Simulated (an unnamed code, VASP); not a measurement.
**CdSe (Cadmoselite): VASP beside the unnamed code**

Wanted: the spread between two codes on one cell, functional and k mesh. The cell comes out of the VASP series on this material, whose earlier steps may have relaxed, scaled or displaced it; both programs get it as it stands.

Program: the unnamed code. Level of theory: plane waves, with VASP 6.6.1 beside it; relaxation of cell and atoms at PBEsol and relaxation of cell and atoms at LDA. Results are calculated unless marked as measured.

### 1. Set-up

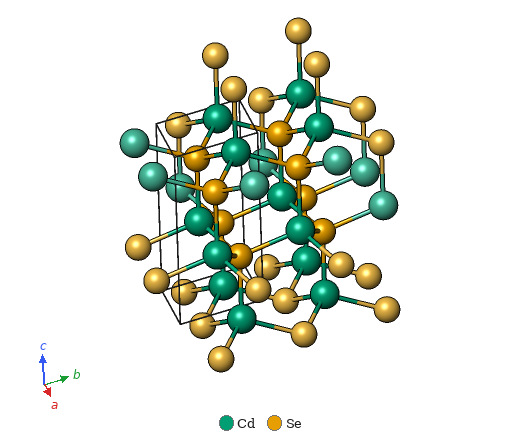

Start, viewed slightly off an axis; cadmium teal, selenium orange. 2×2×1 cells are drawn. Some periodic images of atoms are drawn too.

### 2. The unnamed code: relaxation of cell and atoms, PBEsol

The unnamed code runs on its default PAW (the set named soft_2) files.

The relaxed volume is the usual yardstick between codes: its relative difference is about their pressure difference at one cell divided by the bulk modulus.

Input file input.yaml:

```yaml
crystal:
  lattice:
    - [4.3101518474, 0.0, 0.0]
    - [-2.1550759237, 3.732700994, 0.0]
    - [0.0, 0.0, 7.0304562246]
  atoms:
    - { symbol: Cd, position: [0.6666666667, 0.3333333333, 0.5004406066] }
    - { symbol: Cd, position: [0.3333333333, 0.6666666667, 0.0004406066] }
    - { symbol: Se, position: [0.6666666667, 0.3333333333, 0.8763493934] }
    - { symbol: Se, position: [0.3333333333, 0.6666666667, 0.3763493934] }
hamiltonian:
  xc: pbesol
  pseudopotentials: { kind: paw }
kpoints:
  mp_grid: { grid: [6, 6, 4] }
scf:
  occupations: { method: gaussian, width: 0.03 }
relax:
  f_tol: 0.01
  max_steps: 60
  cell: { stress_tol: 0.05 }
output:
  forces: true
  stress: true
```

Command:

```
> dft run input.yaml --threads 4 --pin off --max-ram 9216MiB --backend cpu --events-out ev --progress --plain --runs-dir out
```

Numbers of over 12 decimals in the logs are rounded to 6 here.

What it wrote:

```text
Engine: dft, aarch64-unknown-linux-gnu
Pseudopotentials: kind: paw
Pseudopotential: Cd, paw, valence charge 20, recommended cutoff 420 eV (normal), Cd.paw
Pseudopotential: Se, paw, valence charge 16, recommended cutoff 420 eV (normal), Se.paw
Functional definition: PBEsol
  exchange = pbesol_x
  correlation = pbesol_c
Crystal: 4 atoms, lattice volume = 113.110 Å³
Basis set: ecut = 420 eV, 2213 PW (Γ), exchange–correlation on 60×60×96 points (8 copies of the dense FFT grid, shifted against one another)
Bands: 44, of which v1, the nominal top of the filled ones, is band 36 counted from 1 (35 counted from 0)
Symmetry: 12 space group operations
Space group: P63mc (ITA 186), of the structure as read, at distance tolerance 4.8e-5 Å
k-points: 21 of 144 (time reversal used)
Non-local potential: Cd, projectors of the file, l = 0: 3, l = 1: 2, l = 2: 2, l = 3: 1
Non-local potential: Se, projectors of the file, l = 0: 2, l = 1: 2, l = 2: 3, l = 3: 1
PAW form: soft (Blöchl's): semilocal exchange-correlation on the pseudo side does not see the compensation charge
PAW frozen core: Cd, regenerated for the run's functional, and the local potential with it (the file was generated under x = pbe(κ = 0.804, μ = 0.219515), c = pbe(β = 0.066725))
PAW frozen core: Se, regenerated for the run's functional, and the local potential with it (the file was generated under x = pbe(κ = 0.804, μ = 0.219515), c = pbe(β = 0.066725))
PAW one-centre angular grid: Cd, 590 points (default); XC on 64 Gauss nodes
PAW one-centre angular grid: Se, 590 points (default); XC on 64 Gauss nodes
Initial density: superposition of atomic densities (neutral atoms: chi_scale 0, normalization atom), corrected by the library's trained network
Initial wavefunctions: pseudopotential atomic-orbital guess
Functional: x = pbesol(κ = 0.804, μ = 0.123457), c = pbesol(β = 0.046)
SCF iter   1: F=—  HF=-27218.817429 eV  |F-HF|=—  |Δ(HF+E_count)|=         —  Δρ=4.17e-3  dr2=2.34e-2  ethr=1.77e-3  ⟨swp⟩=6.2  Hψ=3374  notcnv=0  defer=5
preconditioner: auto → Resta (q_TF=auto, 2.530 Å⁻¹)  ε∞=4.1  [insulator: Δε(μ)=0.487 eV  Ē_g=11.986 eV  σ=0.030 eV  W_gap=1.00  n_scr=34 (ndim 8)  ℏωp=20.9 eV  f_vac=0.203  D(μ)=0.00/eV (n_scr^D=0)  ε∞_Penn≈4.1]
SCF iter   2: F=—  HF=-27218.811478 eV  |F-HF|=—  |Δ(HF+E_count)|=   5.95e-3  Δρ=1.59e-3  dr2=4.37e-3  ethr=3.25e-5  ⟨swp⟩=2.2  Hψ=1607  notcnv=0  defer=63
SCF iter   3: F=—  HF=-27218.810706 eV  |F-HF|=—  |Δ(HF+E_count)|=   7.72e-4  Δρ=5.36e-4  dr2=4.91e-4  ethr=6.07e-6  ⟨swp⟩=2.0  Hψ=1126  notcnv=0  defer=63
SCF iter   4: F=—  HF=-27218.810835 eV  |F-HF|=—  |Δ(HF+E_count)|=   1.29e-4  Δρ=1.82e-4  dr2=5.20e-5  ethr=6.82e-7  ⟨swp⟩=2.0  Hψ=1239  notcnv=0  defer=63
SCF iter   5: F=—  HF=-27218.810920 eV  |F-HF|=—  |Δ(HF+E_count)|=   8.51e-5  Δρ=7.06e-5  dr2=6.82e-6  ethr=7.22e-8  ⟨swp⟩=2.1  Hψ=1264  notcnv=0  defer=63
SCF iter   6: F=—  HF=-27218.810926 eV  |F-HF|=—  |Δ(HF+E_count)|=   5.95e-6  Δρ=2.65e-5  dr2=8.18e-7  ethr=9.47e-9  ⟨swp⟩=2.0  Hψ=1482  notcnv=0  defer=63
SCF iter   7: F=-27218.810928 eV  HF=-27218.810928 eV  |F-HF|=1.33e-7  |Δ(HF+E_count)|=   1.72e-6  Δρ=5.29e-6  dr2=5.08e-8  ethr=1.39e-10  ⟨swp⟩=2.9  Hψ=3431  notcnv=0
SCF 1 converged in 7 iterations: F = -27218.810928 eV  dr2 = 5.08e-8
  greatest PAW one-centre occupation: 1.000 electrons in one spin orbital (limit 2), on the Cd atom at site 1 (counted from 0), in its partial waves of l = 0
relax step   1: F+E_penalty+E_count = -27218.81092777 eV  Δ(F+E_penalty+E_count) = +0.000e0 eV  max|allowed force component| = 3.012e-3 eV/Å  Δτ_max = 0.0000 Å  P = -0.256 GPa  Ω = 113.110 Å³  (7 SCF iters, dr2 threshold 1.00e-7 eV, accepted)
[...]
relax step   2: F+E_penalty+E_count = -27218.81144321 eV  Δ(F+E_penalty+E_count) = -5.154e-4 eV  max|allowed force component| = 3.088e-4 eV/Å  Δτ_max = 0.0003 Å  P = +0.096 GPa  Ω = 112.337 Å³  energy of the carried Pulay correction = +1.211e-4 eV  (5 SCF iters, dr2 threshold 1.82e-7 eV, accepted)
[...]
relax step   3: F+E_penalty+E_count = -27218.81147246 eV  Δ(F+E_penalty+E_count) = -2.925e-5 eV  max|allowed force component| = 3.961e-4 eV/Å  Δτ_max = 0.0001 Å  P = -0.001 GPa  Ω = 112.546 Å³  energy of the carried Pulay correction = +8.825e-5 eV  (4 SCF iters, dr2 threshold 2.52e-8 eV, accepted)
[...]
relax step   4: F+E_penalty+E_count = -27218.81138700 eV  Δ(F+E_penalty+E_count) = +8.546e-5 eV  max|allowed force component| = 4.016e-4 eV/Å  Δτ_max = 0.0000 Å  P = -0.000 GPa  Ω = 112.546 Å³  stress off target by 1.20e-3 GPa  SCF on the basis re-selected at this cell (its energy is not comparable with the rows above)  (5 SCF iters)
basis re-selected at this cell: Δ(F+E_penalty+E_count) = +8.546e-5 eV, ΔP = +0.000 GPa vs the last step (what re-selecting the basis moved, of the pressure what is left beyond the Pulay correction that the steps carried, after the strain that the cell walked since its last selection, with what the two solves' SCF thresholds leave and, on support functions, any second-order correction that the steps lacked; it is no m [...]
SCF converged after 5 iterations
Free energy (F): -27218.811387 eV
Harris-Foulkes:  -27218.811387 eV  (|F-HF|=3.64e-12)
Internal energy: -27218.811387 eV  (E = F + TS)
E sigma→0 (E₀):  -27218.811387 eV
Fermi energy:    7.614644 eV
--- Per-component energies (eV) ---
  E_band       = -1789.541949
  E_kinetic    = 1247.128405
  E_local      = -12783.621895  (includes V_loc(G=0)·N_el)
  E_nonlocal   = -1112.104909
  E_hartree    = 6070.298855
  E_xc         = -557.085503
  E_vxc        = -637.628577  (∫ρ·V_xc dr)
  E_paw        = -11763.686018  (= ΣΔE_a)
  E_vpaw       = -643.911760  (= ΣTr[D̂ρ^β])
  E_aug_tail   = -0.001165  (compensation charges beyond the density's cutoff)
  E_ewald      = -8322.439978
  E_core_change = 2.700820  (= ΣΔE_core)
  E_smearing   = -0.000000  (= −TS)
  E_closure    = 0.000000  (closes the sum)
  Σ components = -27218.811387   (vs F -27218.811387, Δ=0.00e0)
--- Forces (eV/Å), atoms counted from 1 ---
  atom   1  Cd     0.00000000    -0.00000000     0.00040178
  atom   2  Cd    -0.00000000     0.00000000     0.00040178
  atom   3  Se     0.00000000     0.00000000    -0.00040146
  atom   4  Se    -0.00000000     0.00000000    -0.00040146
  max |Σ_I F_I| component: 6.43e-7 eV/Å
--- Stress (GPa, compression-positive) ---
       -0.000118      -0.000000      -0.000000
       -0.000000      -0.000118       0.000000
       -0.000000       0.000000      -0.001202
  P = ⅓ Tr σ = -0.0005 GPa (-0.005 kbar)
--- Relaxed structure (3 steps of the walk, 3 accepted, 1 SCFs on fresh bases) ---
  F+E_penalty+E_count = -27218.81138700 eV   max|allowed force component| = 4.016e-4 eV/Å   (the final SCF, on the basis selected at the relaxed cell)
  cell:  # Å, volume = 112.5461 Å³
    - [4.302952, 0, 0]
    - [-2.151476, 3.726466, -2.292448025569771e-19]
    - [0, -4.3177729790865404e-19, 7.018866]
  atoms:
    - { symbol: Cd, position: [0.666667, 0.333333, 0.500491] }
    - { symbol: Cd, position: [0.333333, 0.666667, 0.000490939] }
    - { symbol: Se, position: [0.666667, 0.333333, 0.876299] }
    - { symbol: Se, position: [0.333333, 0.666667, 0.376299] }
```

It took 6 s on 4 threads of Arm Neoverse V2, shared host; peak memory 0.44 GiB; 22 s of CPU time.

### 3. VASP: relaxation of cell and atoms, PBEsol

The same cell, functional, mesh and smearing now go to VASP, with its own data sets and cutoff.

Lines of VASP's logs that name or quote its potential files are left out.

Input file INCAR:

```
SYSTEM = CdSe
PREC = Accurate
ENCUT = 450
EDIFF = 1E-06
NELM = 100
ISMEAR = 0
SIGMA = 0.03
LREAL = .FALSE.
ALGO = Normal
GGA = PS
NBANDS = 24
LORBIT = 11
LWAVE = .FALSE.
LCHARG = .FALSE.
KPAR = 8
IBRION = 2
NSW = 50
ISIF = 3
EDIFFG = -0.006
```

Input file POSCAR:

```
CdSe
1.0
    4.3101518474      0.0000000000      0.0000000000
   -2.1550759237      3.7327009940      0.0000000000
    0.0000000000      0.0000000000      7.0304562246
Cd Se
2 2
Direct
    0.6666666667      0.3333333333      0.5004406066
    0.3333333333      0.6666666667      0.0004406066
    0.6666666667      0.3333333333      0.8763493934
    0.3333333333      0.6666666667      0.3763493934
```

Input file KPOINTS:

```
Automatic mesh
0
Gamma
6 6 4
0 0 0
```

The projector-augmented-wave data sets are Cd and Se (PBE family, release 64).

Command:

```
> mpirun -np 8 vasp_std
```

What it wrote:

```text
[banner, memory and clock lines left out]
running    8 mpi-ranks, on    1 nodes
 distrk:  each k-point on    1 cores,    8 groups
 distr:  one band on    1 cores,    1 groups

 POSCAR found type information on POSCAR CdSe
 POSCAR found :  2 types and       4 ions
|                                                                             |
|           W    W    AA    RRRRR   N    N  II  N    N   GGGG   !!!           |
|           W    W   A  A   R    R  NN   N  II  NN   N  G    G  !!!           |
|           W    W  A    A  R    R  N N  N  II  N N  N  G       !!!           |
|           W WW W  AAAAAA  RRRRR   N  N N  II  N  N N  G  GGG   !            |
|           WW  WW  A    A  R   R   N   NN  II  N   NN  G    G                |
|           W    W  A    A  R    R  N    N  II  N    N   GGGG   !!!           |
|                                                                             |
|     For optimal performance we recommend to set                             |
|       NCORE = 2 up to number-of-cores-per-socket                            |
|     NCORE specifies how many cores store one orbital (NPAR=cpu/NCORE).      |
|     This setting can greatly improve the performance of VASP for DFT.       |
|     The default, NCORE=1 might be grossly inefficient on modern             |
|     multi-core architectures or massively parallel machines. Do your        |
|     Unfortunately you need to use the default for GW and RPA                |
|     calculations (for HF NCORE is supported but not extensively tested      |
|     yet).                                                                   |
|                                                                             |

|                                                                             |
|               ----> ADVICE to this user running VASP <----                  |
|                                                                             |
|     You enforced a specific xc type in the INCAR file but a different       |
|     [... a line on the potential file left out ...]
|     I HOPE YOU KNOW WHAT YOU ARE DOING!                                     |
|                                                                             |

 LDA part: xc-table for (Slater+PW92), standard interpolation
 POSCAR, INCAR and KPOINTS ok, starting setup
 FFT: planning ... GRIDC
 FFT: planning ... GRID_SOFT
 FFT: planning ... GRID
 WAVECAR not read
 entering main loop
       N       E                     dE             d eps       ncg     rms          rms(c)
DAV:   1     0.219494703371E+03    0.21949E+03   -0.15967E+04  1008   0.120E+03
DAV:   2    -0.255630251126E+01   -0.22205E+03   -0.21717E+03  1176   0.310E+02
DAV:   3    -0.130390021285E+02   -0.10483E+02   -0.10456E+02  1184   0.695E+01
DAV:   4    -0.131087689803E+02   -0.69767E-01   -0.69756E-01  1168   0.555E+00
DAV:   5    -0.131092898803E+02   -0.52090E-03   -0.52087E-03  1232   0.431E-01    0.834E+00
DAV:   6    -0.123857344626E+02    0.72356E+00   -0.15323E+00  1296   0.130E+01    0.666E+00
DAV:   7    -0.123494511291E+02    0.36283E-01   -0.51747E-01  1144   0.389E+00    0.282E+00
DAV:   8    -0.123456451900E+02    0.38059E-02   -0.57828E-02  1088   0.260E+00    0.351E-01
DAV:   9    -0.123449962006E+02    0.64899E-03   -0.83660E-03  1240   0.113E+00    0.107E-01
DAV:  10    -0.123450358525E+02   -0.39652E-04   -0.79452E-04  1096   0.309E-01    0.632E-02
DAV:  11    -0.123451020446E+02   -0.66192E-04   -0.19415E-04  1128   0.100E-01    0.254E-02
DAV:  12    -0.123450843503E+02    0.17694E-04   -0.81376E-05  1240   0.977E-02    0.823E-03
DAV:  13    -0.123450874874E+02   -0.31371E-05   -0.15128E-05  1120   0.186E-02    0.914E-03
DAV:  14    -0.123450862575E+02    0.12299E-05   -0.35157E-06  1016   0.145E-02    0.377E-03
DAV:  15    -0.123450863386E+02   -0.81061E-07   -0.35979E-07   608   0.360E-03
   1 F= -.12345086E+02 E0= -.12345086E+02  d E =-.123451E+02
 curvature:   0.00 expect dE= 0.000E+00 dE for cont linesearch  0.000E+00
 trial: gam= 0.00000 g(F)=  0.327E-05 g(S)=  0.336E-04 ort = 0.000E+00 (trialstep = 0.100E+01)
 search vector abs. value=  0.369E-04
 bond charge predicted
       N       E                     dE             d eps       ncg     rms          rms(c)
DAV:   1    -0.123454882247E+02   -0.40197E-03   -0.94522E-03  1088   0.946E-01    0.146E-01
DAV:   2    -0.123451348216E+02    0.35340E-03   -0.10218E-03  1096   0.378E-01    0.489E-02
DAV:   3    -0.123451007328E+02    0.34089E-04   -0.92215E-05  1104   0.766E-02    0.423E-02
DAV:   4    -0.123450972554E+02    0.34774E-05   -0.97011E-06  1064   0.195E-02    0.631E-03
DAV:   5    -0.123450972122E+02    0.43243E-07   -0.25533E-06   920   0.185E-02
   2 F= -.12345097E+02 E0= -.12345097E+02  d E =-.108736E-04
 trial-energy change:   -0.000011  1 .order   -0.000009   -0.000037    0.000019
 step:   0.6564(harm=  0.6564)  dis= 0.00013  next Energy=   -12.345098 (dE=-0.121E-04)
 reached required accuracy - stopping structural energy minimisation
```

Parts of OUTCAR (step 3):

```text
ion  position               nearest neighbor table
   1  0.667  0.333  0.500-   4 2.64   4 2.64   4 2.64   3 2.64
   2  0.333  0.667  0.000-   3 2.64   3 2.64   3 2.64   4 2.64
   3  0.667  0.333  0.876-   2 2.64   2 2.64   2 2.64   1 2.64
   4  0.333  0.667  0.376-   1 2.64   1 2.64   1 2.64   2 2.64

  LATTYP: Found a hexagonal cell.
 ALAT       =     4.3101518474
 C/A-ratio  =     1.6311388725

 Subroutine GETGRP returns: Found 12 space group operations
 (whereof  6 operations were pure point group operations)

The static configuration has the point symmetry C_3v.
 The point group associated with its full space group is C_6v.

 Found     21 irreducible k-points:

   k-points           NKPTS =     21   k-points in BZ     NKDIM =     21   number of bands    NBANDS=     24

   dimension x,y,z NGX =    30 NGY =   30 NGZ =   50
   dimension x,y,z NGXF=    60 NGYF=   60 NGZF=  100

   ENCUT  =  450.0 eV  33.07 Ry    5.75 a.u.   7.46  7.46 12.16*2*pi/ulx,y,z

   NELECT =      36.0000    total number of electrons

 k-points in reciprocal lattice and weights: Automatic mesh
   0.00000000  0.00000000  0.00000000       0.007
   0.16666667  0.00000000  0.00000000       0.042
   0.33333333 -0.00000000  0.00000000       0.042
   0.50000000 -0.00000000  0.00000000       0.021
   0.16666667  0.16666667  0.00000000       0.042
   0.33333333  0.16666667  0.00000000       0.083
   0.33333333  0.33333333  0.00000000       0.014
   0.00000000  0.00000000  0.25000000       0.014
   0.16666667  0.00000000  0.25000000       0.083
[...]
0.33333333  0.16666667  0.50000000       0.083
   0.33333333  0.33333333  0.50000000       0.014

 average (electrostatic) potential at core
       1 -39.9137       2 -39.9137       3 -56.4462       4 -56.4462

 E-fermi :   0.9506

 k-point     1 :       0.0000    0.0000    0.0000
  band No.  band energies     occupation
    ...
     14       0.0143      2.00000
     15       0.0143      2.00000
     16       0.7366      2.00000
     17       0.7852      2.00000
     18       0.7852      2.00000
     19       1.3164      0.00000
     20       2.8729      0.00000
     21       6.5591      0.00000
     22       6.5591      0.00000
     23       6.8477      0.00000
    ...

 k-point     2 :       0.1667    0.0000    0.0000
  band No.  band energies     occupation
    ...
     14      -1.0455      2.00000
     15      -0.6564      2.00000
     16      -0.3086      2.00000
     17       0.5271      2.00000
     18       0.5903      2.00000
     19       2.6780      0.00000
     20       3.8432      0.00000
     21       5.9246      0.00000
     22       6.9266      0.00000
     23       6.9283      0.00000
    ...

 k-point     3 :       0.3333   -0.0000    0.0000
  band No.  band energies     occupation
    ...
     14      -2.3069      2.00000
     15      -1.8891      2.00000
     16      -0.8488      2.00000
     17      -0.0790      2.00000
     18       0.2060      2.00000
     19       3.6750      0.00000
     20       4.1274      0.00000
     21       5.7424      0.00000
     22       6.5184      0.00000
     23       7.2016      0.00000
    ...

  Total        0.0165018      0.0165018      0.0218967      0.0000000      0.0000000     -0.0000000
  in kB        0.2339970      0.2339970      0.3104963      0.0000000      0.0000000     -0.0000000
  external PRESSURE =       0.2594968 kB  Pullay stress =       0.0000000 kB

  energy-cutoff  :      450.00
  volume of cell :      112.99
      direct lattice vectors                 reciprocal lattice vectors
     4.308858758  0.000000000  0.000000000     0.232080014  0.133991458  0.000000000
    -2.154429379  3.731581146 -0.000000000     0.000000000  0.267982917  0.000000000
     0.000000000  0.000000000  7.027118522     0.000000000  0.000000000  0.142305839

 POSITION                                       TOTAL-FORCE (eV/Angst)
 -----------------------------------------------------------------------------------
      2.15443      1.24386      3.51685         0.000000      0.000000      0.001250
     -0.00000      2.48772      0.00329        -0.000000     -0.000000      0.001250
      2.15443      1.24386      6.15801        -0.000000      0.000000     -0.001250
     -0.00000      2.48772      2.64445         0.000000      0.000000     -0.001250
 -----------------------------------------------------------------------------------
    total drift:                               -0.000000      0.000000     -0.000190

  FREE ENERGIE OF THE ION-ELECTRON SYSTEM (eV)
  ---------------------------------------------------
  free  energy   TOTEN  =       -12.3450972122 eV

  energy  without entropy=      -12.3450972122  energy(sigma->0) =      -12.34509721

 reached required accuracy - stopping structural energy minimisation

 total charge
# of ion       s       p       d       tot
------------------------------------------
    1        0.446   0.315   9.551  10.312
    2        0.446   0.315   9.551  10.312
    3        1.445   2.378   0.022   3.845
    4        1.445   2.378   0.022   3.845
--------------------------------------------------
tot          3.783   5.386  19.146  28.314

[... 3 further parts left out ...]
```

CONTCAR:

```
CdSe
   1.00000000000000
     4.3088587583721401    0.0000000000000000    0.0000000000000000
    -2.1544293791860700    3.7315811460525334   -0.0000000000000000
     0.0000000000000000    0.0000000000000000    7.0271185224903325
  Cd              Se
     2     2
Direct
     0.6666666667000030    0.3333333332999970    0.5004688437392565
     0.3333333332999970    0.6666666667000030    0.0004688437392565
     0.6666666667000030    0.3333333332999970    0.8763211562607433
     0.3333333332999970    0.6666666667000030    0.3763211562607433
```

### 4. Side by side

Known differences besides the PAW data sets themselves: both relaxations stop at a tolerance, which leaves soft axes loose, and VASP keeps its plane-wave basis; the data sets hold 72 valence electrons in the unnamed code (default PAW (the set named soft_2) files) and 36 in VASP; the cutoff is 420 eV in the unnamed code and 450 eV in VASP; the unnamed code makes its cores anew for this functional, VASP keeps those of its PBE data sets; VASP leaves aspherical gradient terms in its spheres out (LASPH is not set), the unnamed code keeps them; the unnamed code adds a Pulay correction to the stress that steers its cell, VASP none. Total energies have different zeros and are not compared.

The two programs side by side:

```csv
quantity,unnamed code,VASP,difference
volume (Å³),112.55,112.99,-0.39 %
"edge a after relaxation, in the typed setting (Å)",4.303,4.309,-0.14 %
"edge c after relaxation, in the typed setting (Å)",7.019,7.027,-0.12 %
```

The walks stopped with 0.00 GPa left in the unnamed code and 0.03 GPa in VASP; each walk ends within a tolerance, so the volume difference is uncertain by about these residues over the bulk modulus, most in soft cells.

(Continued in part 2 of 2.)

[Lines on the potential files, build, host, timing and source positions are cut from VASP's logs without a mark.]

[Logs are printed without paths, hosts, clocks, repeated set-up lines and the standing remarks that a program may print on its own settings, such as how far it seeks lower states.]

[Hosts, paths, dates, database ids (printed as entryN), source tags and the programs' standing remarks are cut or masked in the printed files.]
